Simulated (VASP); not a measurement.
## MnB4: pressure against volume scale, fitted and tested on a withheld row

System: MnB4, 4 Mn and 16 B in the cell, space group P2_1/c. From the study “A VASP study of MnB4 (rev-vdW-DF2 + U): structure first, properties next”.

Method: rev-vdW-DF2, DFT+U (Mn d 3 eV), spin-polarised from a ferromagnetic start; plane waves and PAW (Mn_pv, B) (VASP 6.6.1). Settings shared by all rows: PAW datasets (Mn_pv, B), PAW release PBE 64, 5×4×5 k-mesh, ENCUT 420 eV, ISMEAR 0, SIGMA 0.05 eV, starting moments on B and Mn, summing to 0.944 μB. Only the typed magnetic starts were tried, so the magnetic ground state may differ and with it the other results. No search among competing phases was made, and a listed structure need not be the one stable at ambient conditions. All values are for a static lattice at zero temperature.

Results; the value marked ? is withheld:

```csv
volume scale,pressure (GPa)
0.94,20.13
0.96,?
0.98,5.99
1,-0.10
1.02,-5.64
1.04,-10.67
1.06,-15.23
```

Q: What pressure should the row at volume scale = 0.96 hold? Fit a suitable law to the other rows.

**Law.** The bulk modulus is B = −dP/d ln V, and it changes with volume, so the pressure is fitted as a parabola in u = ln(V/1). In symbols, P = c0 + c1 u + c2 u², with pressure in GPa.

**Fit.** Least squares on 6 rows gives c0 = -0.10183, c1 = -292.006 and c2 = 561.966.

```csv
volume scale,u,computed,fit,computed − fit
0.94,-0.061875,20.13,20.118,0.012
0.98,-0.020203,5.99,6.027,-0.037
1,0,-0.10,-0.102,0.002
1.02,0.019803,-5.64,-5.664,0.024
1.04,0.039221,-10.67,-10.690,0.020
1.06,0.058269,-15.23,-15.209,-0.021
```

At V = 1, where u = 0, the slope gives B = −dP/d ln V = 292 GPa. The fit crosses zero pressure at u = -3.5e-4, V = 0.9997.

Shape and fractional positions are held, so this modulus can lie above that of a cell free to relax.

**Prediction.** At volume scale = 0.96, u = -0.040822, so the law predicts 12.755 GPa. The computed value is 12.71 GPa, 0.045 below the prediction (0.4 % of it). The row lies between fitted rows, so this is an interpolation. The miss is 2 times the rms residual of the fit, 0.022.

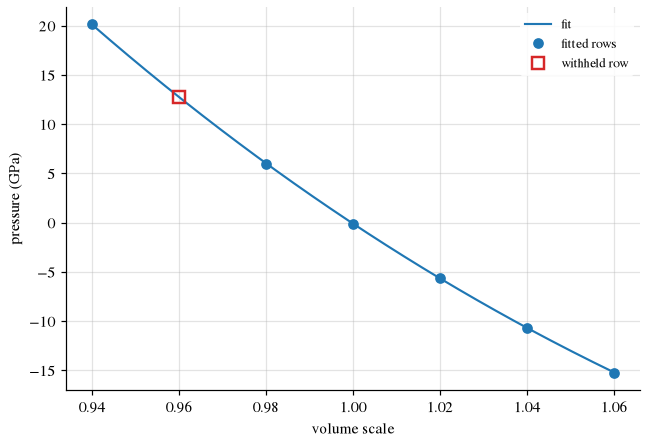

The rows, the fitted law and the withheld row.

Wall times in the study that this comes from, which may hold more runs than are used here (VASP, SCF, rev-vdW-DF2+U, spin-polarised, MnB4, 20 atoms, k-mesh 5×4×5, cutoff 420 eV): 7 runs, 2.2 to 3.3 min each, on 8 MPI ranks of Intel Xeon 6975P-C (Granite Rapids), shared host.

[Lines on the potential files, build, host, timing and source positions are cut from VASP's logs without a mark.]

[Logs are printed without paths, hosts, clocks, repeated set-up lines and the standing remarks that a program may print on its own settings, such as how far it seeks lower states.]

[Hosts, paths, dates, database ids (printed as entryN), source tags and the programs' standing remarks are cut or masked in the printed files.]

[A measured line is paired with the nearest computed mode of its activity, which favours agreement.]

[In band tables of VASP the shares of atoms and orbitals are scaled to a sum of 1 inside the atoms' spheres.]
